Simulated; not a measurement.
## Run report: SiO$_{2}$, single-point calculation

- system: SiO$_{2}$ (P6₄22, 9 atoms in the cell)
- method: DFT r2SCAN, scalar-relativistic, plane waves, PAW, no spin polarisation

The structure derives from a Materials Project entry.

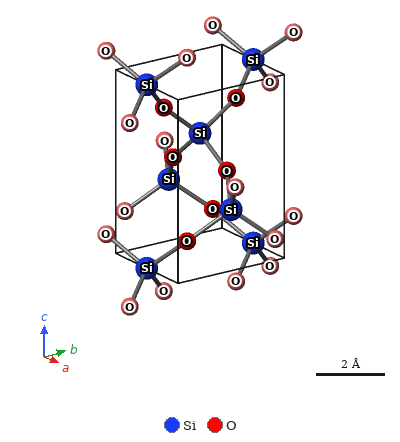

*The input geometry (ball-and-stick view of the cell of the calculation, seen slightly off an axis; neighbours outside the cell are drawn fainter). An atom can appear more than once, as a periodic image.*

Near neighbours in the periodic cell (some may lie outside the picture): Si has 4 O at 1.61 Å; O has 2 Si at 1.61 Å.

**The input**
```yaml
crystal:
  lattice:
    - [5.0605222284, 0.0, 0.0]
    - [-2.5302611142, 4.3825408062, 0.0]
    - [0.0, 0.0, 5.54135331]
  atoms:
    - { symbol: Si, position: [0.0, 0.5, 0.33333333] }
    - { symbol: Si, position: [0.5, 0.5, 0.66666667] }
    - { symbol: Si, position: [0.5, 0.0, 0.0] }
    - { symbol: O, position: [0.58278926, 0.79139463, 0.83333333] }
    - { symbol: O, position: [0.79139463, 0.58278926, 0.5] }
    - { symbol: O, position: [0.79139463, 0.20860537, 0.16666667] }
    - { symbol: O, position: [0.41721074, 0.20860537, 0.83333333] }
    - { symbol: O, position: [0.20860537, 0.41721074, 0.5] }
    - { symbol: O, position: [0.20860537, 0.79139463, 0.16666667] }
basis:
  ecutwfc: 500
kpoints:
  mp_grid: { grid: [6, 6, 4] }
hamiltonian:
  xc: r2scan
scf:
  occupations: { method: gaussian, width: 0.1 }
output:
  forces: true
  stress: true
  eigenvalues: true
```

Machine: 2 threads of Intel Xeon @ 2.50GHz (Skylake/Cascade Lake), 189 GiB of memory available, shared host.

Command:
```bash
dft run input.yaml --threads 2 --pin off --max-ram 5120MiB --backend cpu --events-out ev --progress --plain --runs-dir out
```

**Output**
```
Engine: dft, x86_64-unknown-linux-gnu
Pseudopotentials: kind: paw
Pseudopotential: Si, paw, valence charge 4, recommended cutoff 500 eV (meta_gga), Si.paw
Pseudopotential: O, paw, valence charge 6, recommended cutoff 500 eV (meta_gga), O.paw
Functional definition: r2SCAN
  parameter k0 = 0.174
  parameter k1 = 0.065
  parameter a1 = 4.9479
  exchange = r2scan_x(k0 = k0, k1 = k1, a1 = a1)
  correlation = r2scan_c
Crystal: 9 atoms, lattice volume = 122.896 Å³
Basis set: ecut = 500 eV, 3147 PW (Γ), exchange–correlation on 160×160×180 points (64 copies of the dense FFT grid, shifted against one another)
Bands: 33, of which v1, the nominal top of the filled ones, is band 24 counted from 1 (23 counted from 0)
Symmetry: 12 space group operations
Space group: P6422 (ITA 181), of the structure as read, at distance tolerance 5.0e-5 Å
k-points: 21 of 144 (time reversal used)
Non-local potential: Si, projectors of the file, l = 0: 2, l = 1: 2, l = 2: 2
Non-local potential: O, projectors of the file, l = 0: 2, l = 1: 2, l = 2: 1
PAW form: soft (Blöchl's): semilocal exchange-correlation on the pseudo side does not see the compensation charge
PAW frozen core: Si, regenerated for the run's functional (the file was generated under x = pbe(κ = 0.804, μ = 0.2195149727645171), c = pbe(β = 0.06672455060314922))
PAW frozen core: O, regenerated for the run's functional (the file was generated under x = pbe(κ = 0.804, μ = 0.2195149727645171), c = pbe(β = 0.06672455060314922))
PAW one-centre angular grid: Si, 302 points (default); XC on 160 Gauss nodes
PAW one-centre angular grid: O, 302 points (default); XC on 160 Gauss nodes
Initial density: superposition of atomic densities (neutral atoms: chi_scale 0, normalization atom), corrected by the library's trained network
Initial wavefunctions: pseudopotential atomic-orbital guess
Functional: x = r2scan, c = r2scan; τ floored in thin density (d = 2e-4 eV/Å³)
SCF iter   1: F=—  HF=-5339.944579 eV  |F-HF|=—  |Δ(HF+E_count)|=         —  Δρ=6.36e-3  dr2=4.83e-2  dr2_τ=7.87e-1  ethr=1.77e-3  ⟨swp⟩=6.9  Hψ=3912  notcnv=0  defer=6
preconditioner: auto → Resta (q_TF=auto, 2.333 Å⁻¹)  ε∞=2.7  [insulator: Δε(μ)=6.345 eV  Ē_g=18.049 eV  σ=0.100 eV  W_gap=1.00  n_scr=22 (ndim 8)  ℏωp=23.2 eV  f_vac=0.191  D(μ)=0.00/eV (n_scr^D=0)  ε∞_Penn≈2.7]
SCF iter   2: F=—  HF=-5340.199132 eV  |F-HF|=—  |Δ(HF+E_count)|=   2.55e-1  Δρ=4.39e-3  dr2=1.63e-2  dr2_τ=1.06e-3  ethr=1.01e-4  ⟨swp⟩=2.6  Hψ=1533  notcnv=0  defer=47
SCF iter   3: F=—  HF=-5340.196606 eV  |F-HF|=—  |Δ(HF+E_count)|=   2.53e-3  Δρ=4.46e-4  dr2=7.31e-5  dr2_τ=1.28e-4  ethr=3.41e-5  ⟨swp⟩=2.9  Hψ=1264  notcnv=0  defer=26
automatic band count: iteration 3 solves 32 bands in place of 33: the levels show a gap, and the empty bands left out lie too high to hold charge; the band table lists the bands solved (type scf.n_extra_bands for more)
SCF iter   4: F=—  HF=-5340.196786 eV  |F-HF|=—  |Δ(HF+E_count)|=   1.80e-4  Δρ=1.65e-4  dr2=1.50e-5  dr2_τ=1.51e-6  ethr=1.52e-7  ⟨swp⟩=2.0  Hψ=1150  notcnv=0  defer=26
SCF iter   5: F=—  HF=-5340.196792 eV  |F-HF|=—  |Δ(HF+E_count)|=   6.31e-6  Δρ=5.99e-5  dr2=4.31e-6  dr2_τ=2.22e-7  ethr=3.13e-8  ⟨swp⟩=2.0  Hψ=1111  notcnv=0  defer=26
SCF iter   6: F=—  HF=-5340.196793 eV  |F-HF|=—  |Δ(HF+E_count)|=   5.17e-7  Δρ=2.60e-5  dr2=8.57e-7  dr2_τ=1.45e-8  ethr=8.99e-9  ⟨swp⟩=2.8  Hψ=1157  notcnv=0  defer=26
SCF iter   7: F=-5340.196793 eV  HF=-5340.196793 eV  |F-HF|=4.22e-9  |Δ(HF+E_count)|=   1.34e-7  Δρ=1.59e-6  dr2=3.97e-9  dr2_τ=5.43e-10  ethr=2.08e-10  ⟨swp⟩=8.5  Hψ=3434  notcnv=0
SCF 1 converged in 7 iterations: F = -5340.196793 eV  dr2 = 3.97e-9
  greatest PAW one-centre occupation: 0.869 electrons in one spin orbital (limit 2), on the O atom at site 6 (counted from 0), in its partial waves of l = 0
SCF converged after 7 iterations
Free energy (F): -5340.196793 eV
Harris-Foulkes:  -5340.196793 eV  (|F-HF|=4.22e-9)
Internal energy: -5340.196793 eV  (E = F + TS)
E sigma→0 (E₀):  -5340.196793 eV
Fermi energy:    4.550746 eV
--- Per-component energies (eV) ---
  E_band       = -278.857565
  E_kinetic    = 1216.082858
  E_local      = -3184.483166  (includes V_loc(G=0)·N_el)
  E_nonlocal   = 354.036649
  E_hartree    = 1159.447100
  E_xc         = -599.938025
  E_vxc        = -794.230580  (∫ρ·V_xc dr)
  E_paw        = -2526.160563  (= ΣΔE_a)
  E_vpaw       = -239.246762  (= ΣTr[D̂ρ^β])
  E_aug_tail   = 0.006288  (compensation charges beyond the density's cutoff)
  E_vtau       = 50.082507  (kinetic-family band-sum trace: ∫τ·v_τ [+ j·A + Jᵃ·Aᵃ] dr)
  E_ewald      = -1758.766989
  E_core_change = -0.420944  (= ΣΔE_core)
  E_smearing   = -0.000000  (= −TS)
  E_closure    = -0.000000  (closes the sum)
  Σ components = -5340.196793   (vs F -5340.196793, Δ=0.00e0)
--- Forces (eV/Å), atoms counted from 1 ---
  atom   1  Si     0.00000000    -0.00000000    -0.00000000
  atom   2  Si     0.00000000    -0.00000000    -0.00000000
  atom   3  Si     0.00000000     0.00000000     0.00000000
  atom   4  O      0.02670187     0.01541633     0.00000000
  atom   5  O      0.00000000     0.03083266     0.00000000
  atom   6  O      0.02670187    -0.01541633     0.00000000
  atom   7  O     -0.02670187    -0.01541633     0.00000000
  atom   8  O     -0.00000000    -0.03083266    -0.00000000
  atom   9  O     -0.02670187     0.01541633     0.00000000
  max |Σ_I F_I| component: 6.94e-18 eV/Å
--- Stress (GPa, compression-positive) ---
        0.104000       0.000000      -0.000000
        0.000000       0.104000      -0.000000
        0.000000       0.000000       0.071359
  P = ⅓ Tr σ = 0.0931 GPa (0.931 kbar)
--- Band table (eV; the first three rows and the last of 21) ---
  k-point 0: bands = ["-19.0063", "-17.5579", "-17.5579", "-16.9806", "-16.9308", "-16.9308", "-7.2433", "-7.2433", "-4.3943", "-4.1305", "-4.0313", "-4.0313", "-1.5445", "-1.5130", "-1.5130", "-1.1969", "-0.3570", "-0.3453", "-0.3453", "0.3977", "0.3977", "0.9416", "0.9416", "1.2070", "7.7015", "11.1518", "11.1518", "11.4751", "11.4751", "12.5027", "13.4182", "14.6129"]
  k-point 1: bands = ["-18.8937", "-18.0954", "-17.1092", "-16.9732", "-16.9399", "-16.9282", "-8.0947", "-6.1319", "-4.4615", "-4.3940", "-4.3716", "-3.5684", "-1.5707", "-1.4296", "-1.3007", "-1.0311", "-0.6127", "-0.4559", "-0.3726", "-0.2474", "0.4483", "0.9109", "1.2747", "1.3306", "8.2607", "10.8089", "10.8699", "11.4400", "12.0971", "12.9028", "13.1381", "14.3301"]
  k-point 2: bands = ["-18.5726", "-18.5726", "-16.9562", "-16.9562", "-16.9289", "-16.9280", "-8.4177", "-5.0800", "-5.0800", "-4.5242", "-4.5242", "-3.3294", "-1.3767", "-1.3767", "-1.1834", "-0.7662", "-0.7662", "-0.7075", "-0.7075", "-0.4462", "0.2431", "1.1059", "1.3942", "1.3942", "9.5724", "9.5724", "10.6745", "12.1466", "12.1466", "12.6758", "13.8963", "13.8963"]
  k-point 20: bands = ["-18.5095", "-17.8606", "-17.8606", "-16.9899", "-16.9584", "-16.9584", "-6.6648", "-6.6648", "-5.5446", "-3.9702", "-3.9702", "-3.7780", "-1.9133", "-1.5298", "-1.5298", "-0.7769", "-0.6361", "-0.6361", "0.3646", "0.3646", "0.4866", "0.5112", "0.7266", "0.7266", "11.0395", "11.4910", "11.4911", "11.7133", "12.3653", "12.3653", "12.9002", "12.9002"]
```

**Results in brief**

```json
{"quantity": "outcome", "value": "converged"}
{"quantity": "space group (tolerance 0.01 Å)", "value": "P6₄22 (181)"}
{"quantity": "electrons treated", "value": "48"}
{"quantity": "free energy", "value": "−5340.1968 eV"}
{"quantity": "Fermi energy", "value": "4.551 eV"}
{"quantity": "gap on the k-point mesh", "value": "6.30 eV"}
{"quantity": "pressure", "value": "0.09 GPa"}
{"quantity": "largest force (length of the vector)", "value": "0.031 eV/Å"}
{"quantity": "wall time", "value": "20 s (CPU time 29 s)"}
{"quantity": "peak memory", "value": "0.65 GiB"}
```
